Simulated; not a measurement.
**Bi: 8 runs along one coordinate**

System: Bi (P6₃/mmc, 2 atoms in the cell).
Method: DFT, PBEsol, all-electron LAPW, scalar-relativistic, no spin polarisation.

The 8 runs differ only in the geometry, by an even scaling of the cell at fixed fractional positions. The structure derives from an entry of the Crystallography Open Database.

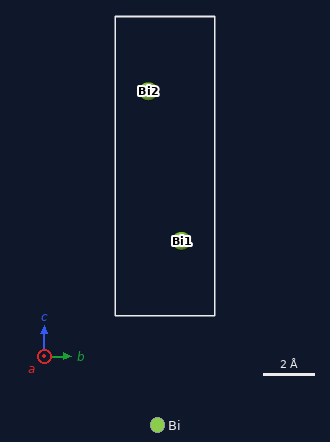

Figure 1. The structure of run 5 (ball-and-stick view of the cell of the calculation, along the a axis; atoms are numbered from 1 in the order of the input).

### Input of run 5
```yaml
crystal:
  lattice:
    - [4.5540801457, 0.0, 0.0]
    - [-2.2770400729, 3.9439490971, 0.0]
    - [0.0, 0.0, 11.868299292]
  atoms:
    - { symbol: Bi, position: [0.3333333333, 0.6666666667, 0.25] }
    - { symbol: Bi, position: [0.6666666667, 0.3333333333, 0.75] }
kpoints:
  mp_grid: { grid: [9, 9, 3] }
  band_path:
    path:
      - [0.0, 0.0, 0.0]
      - [0.5, 0.0, 0.0]
      - [0.3333333333, 0.3333333333, 0.0]
      - [0.0, 0.0, 0.0]
      - [0.0, 0.0, 0.5]
      - [0.5, 0.0, 0.5]
      - [0.3333333333, 0.3333333333, 0.5]
      - [0.0, 0.0, 0.5]
      - [0.5, 0.0, 0.5]
    npoints: 5
scf:
  occupations: { method: fermi_dirac, width: 0.08 }
hamiltonian:
  xc: pbesol
  pseudopotentials: { kind: all_electron, lapw: { basis_error: 0.00025 } }
output:
  forces: true
  stress: true
  eigenvalues: true
```

Command:
```bash
dft run input.yaml --threads 1 --pin off --max-ram 3072MiB --backend cpu --events-out ev --progress --plain --runs-dir out
```

Run 7 differs from it as follows:
```diff
-    - [4.5540801457, 0.0, 0.0]
-    - [-2.2770400729, 3.9439490971, 0.0]
-    - [0.0, 0.0, 11.868299292]
+    - [4.5987308376, 0.0, 0.0]
+    - [-2.2993654188, 3.9826177306, 0.0]
+    - [0.0, 0.0, 11.9846625878]
```

### Results, with one run withheld

| run | volume per atom (Å³) | free energy per atom, from the lowest run given (meV) | pressure (GPa) |
| --- | --- | --- | --- |
| 1 | 99.197 | 0.00 | −3.82 |
| 2 | 101.307 | 49.49 | −3.69 |
| 3 | 103.418 | 97.28 | −3.56 |
| 4 | 104.473 | 120.55 | −3.50 |
| 5 | 106.584 | 165.88 | −3.38 |
| 6 | 107.639 | 187.96 | −3.32 |
| 7 | 109.749 | ? | ? |
| 8 | 111.860 | 272.50 | −3.10 |

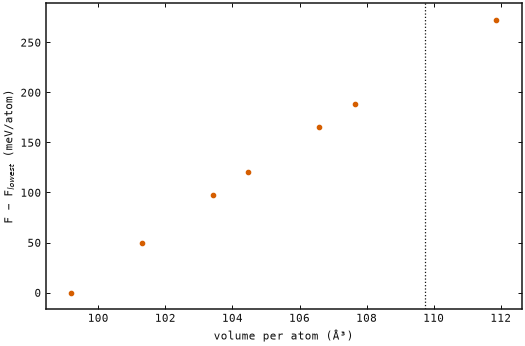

Figure 2. Free energy per atom of the runs given; the dotted line marks run 7.

Estimate the energy of run 7 from the others.

A cubic polynomial in V^(−2/3) (the Birch–Murnaghan form), fitted to the 7 runs given, misses them by at most 0.01 meV per atom. With x = V^(−2/3) − 0.04499 Å⁻², it reads F = 127.49 − 75961 x − 99104 x² + 2.1906e+07 x³ (meV per atom). At run 7 it gives 230.96 meV per atom, and the run itself gives 230.97. The slope of the fit gives a pressure −dF/dV of −3.21 GPa there, and the run prints −3.21 GPa. The fit has no minimum inside this range.

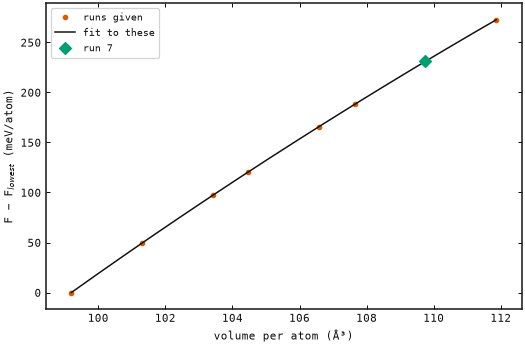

Figure 3. The fit and the withheld run.

### Output, shortened to warnings, some set-up lines, iterations and results (run 7)
```
Basis set: ecut = 81.9588248887833 eV, 371 PW (Γ), exchange–correlation at level 2
Symmetry: 24 space group operations
k-points: 24 of 243
Initial density: superposition of atomic densities (neutral atoms: chi_scale 0, normalization atom)
[...]
SCF iter   1: F=—  HF=-1171097.602234 eV  |F-HF|=—  |Δ(HF+E_count)|=         —  Δρ=2.51e-3  dr2=3.04e-2  ethr=7.14e-5  ⟨swp⟩=3.6  Hψ=4106  notcnv=0
SCF iter   2: F=—  HF=-1171097.567751 eV  |F-HF|=—  |Δ(HF+E_count)|=   3.45e-2  Δρ=1.33e-3  dr2=9.49e-3  ethr=7.14e-5  ⟨swp⟩=3.0  Hψ=2196  notcnv=0
SCF iter   3: F=—  HF=-1171097.594126 eV  |F-HF|=—  |Δ(HF+E_count)|=   2.64e-2  Δρ=6.30e-4  dr2=2.04e-3  ethr=2.26e-5  ⟨swp⟩=3.0  Hψ=2230  notcnv=0
SCF iter   4: F=—  HF=-1171097.589075 eV  |F-HF|=—  |Δ(HF+E_count)|=   5.05e-3  Δρ=2.77e-4  dr2=6.57e-4  ethr=4.87e-6  ⟨swp⟩=2.0  Hψ=2063  notcnv=0
SCF iter   5: F=—  HF=-1171097.589633 eV  |F-HF|=—  |Δ(HF+E_count)|=         —  Δρ=8.39e-5  dr2=9.64e-5  ethr=1.57e-6  ⟨swp⟩=3.0  Hψ=2178  notcnv=0
SCF iter   6: F=—  HF=-1171097.589656 eV  |F-HF|=—  |Δ(HF+E_count)|=   2.37e-5  Δρ=4.43e-5  dr2=7.27e-6  ethr=1.73e-8  ⟨swp⟩=2.1  Hψ=3492  notcnv=0
SCF iter   7: F=—  HF=-1171097.589681 eV  |F-HF|=—  |Δ(HF+E_count)|=   2.51e-5  Δρ=9.93e-6  dr2=1.24e-6  ethr=1.73e-8  ⟨swp⟩=3.0  Hψ=2180  notcnv=0
SCF iter   8: F=-1171097.589682 eV  HF=-1171097.589682 eV  |F-HF|=2.42e-7  |Δ(HF+E_count)|=   2.76e-7  Δρ=4.26e-6  dr2=6.64e-8  ethr=2.95e-9  ⟨swp⟩=3.0  Hψ=2180  notcnv=0
SCF 1 converged in 8 iterations: F = -1171097.589682 eV  dr2 = 6.64e-8
NSCF: frozen V_eff on 41 k-points
SCF converged after 8 iterations
Free energy (F): -1171097.589682 eV
Harris-Foulkes:  -1171097.589682 eV  (|F-HF|=2.42e-7)
Internal energy: -1171097.425711 eV  (E = F + TS)
E sigma→0 (E₀):  -1171097.507696 eV
Entropy (-TS):   -0.163971 eV (-81.986 meV/atom)
Fermi energy:    0.971524 eV
--- Per-component energies (eV) ---
  E_band       = -1555.914253
  E_kinetic    = 1355558.672481
  E_xc         = -21290.442005
  E_electrostatic = -2505365.656187  (all electrons and nuclei)
  E_smearing   = -0.163971  (= −TS)
  E_closure    = 0.000000  (closes the sum)
  E_atoms      = -1171094.363200  (free atoms, spherical and without spin; not in F)
  Σ components = -1171097.589682   (vs F -1171097.589682, Δ=0.00e0)
  Basis errors (estimates in eV, not in F): energy 1.1e-4 per atom: plane waves 1.1e-4 (8.2e-5 summed), levels above the bands 2.1e-29, relativity 3.3e-9, radial functions 9.6e-6, core shells 1.9e-7; eigenvalues (radial functions only) 2.5e-6; not estimated: angular momenta, meshes, grids; target …
--- Forces (eV/Å), atoms counted from 1 ---
  atom   1  Bi    -0.00000000    -0.00000000     0.00000000
  atom   2  Bi    -0.00000000     0.00000000     0.00000000
  max |Σ_I F_I| component: 2.89e-19 eV/Å
--- Stress (GPa, compression-positive) ---
       -4.656185       0.000000       0.000000
        0.000000      -4.656185       0.000000
        0.000000       0.000000      -0.310836
  P = ⅓ Tr σ = -3.2077 GPa (-32.077 kbar)
```

Notes: Spin–orbit coupling is left out, which matters for Bi.

Time and hardware: 8 timed runs behind this (inputs of 2 atoms) took 10 to 16 s of wall time each (median 10 s), on one thread of Arm Neoverse V2. The hosts were shared with other jobs. The program was a development build.
